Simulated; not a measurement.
Consider TaO3.

Input

```
crystal:
  lattice:
    bravais: cubic
    a: 3.960344
  space_group: 221
  atoms:
    - { symbol: Ta, position: [0.5, 0.5, 0.5] }
    - { symbol: O, position: [0.0, 0.5, 0.5] }
kpoints:
  mp_grid:
    grid: [4, 4, 4]
hamiltonian:
  xc: pbesol
scf:
  occupations:
    method: cold
    width: 0.1
relax:
  f_tol: 0.005
  random_displacement:
    amplitude: 0.03
    seed: 573
output:
  write_density: true
  write_potential: true
  volumetric_format: npy
  elf: true
  bader: true
```

Command:

```sh
python relax_tao3.py --functional pbesol --width-ev 0.1
```

Below, planes, directions and counts refer to the conventional cell (a = 3.96 Å, b = 3.96 Å, c = 3.96 Å, α = 90.00°, β = 90.00°, γ = 90.00°).

The fields are those of the relaxed geometry.

Space group Pm-3m; a structure from a database of computed crystals, not necessarily the ambient phase; computed without spin polarisation.

All numbers below come from DFT PBEsol, plane waves, PAW.

Question: What can the converged valence pseudo-density and electron localisation function tell about the bonding?

Answer: Ta–O (1.98 Å): ρ is about 0.9 e/Å³ halfway; the ELF peaks at about 0.85 in the valence shell of O, 0.6 Å from its nucleus, and drops to about 0.20 between the two atoms (no shared electron pair shows on this line).

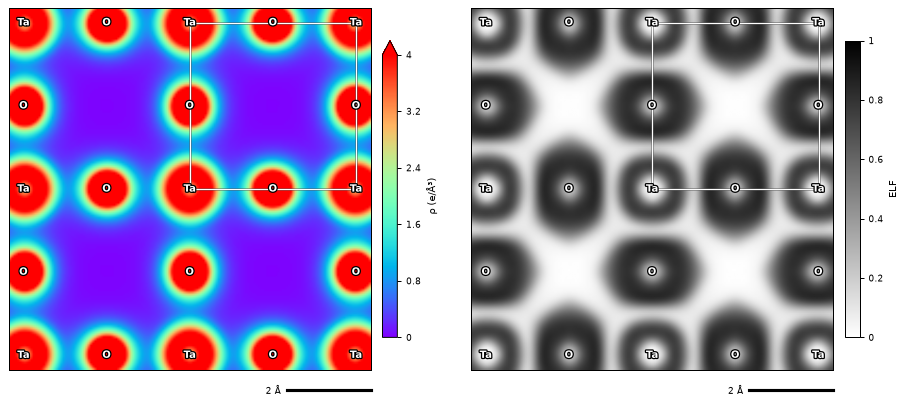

Computed valence pseudo-density and electron localisation function on the (001) plane of the conventional cell, in this order. 

Core electrons are frozen (PAW), and the valence fields are smoothed inside the atomic spheres.

Cost: the run behind this (4 atoms in its input) took 62 s of wall time on one thread of Arm Neoverse V1. The host was shared, so the time is rough. The program was a development build.
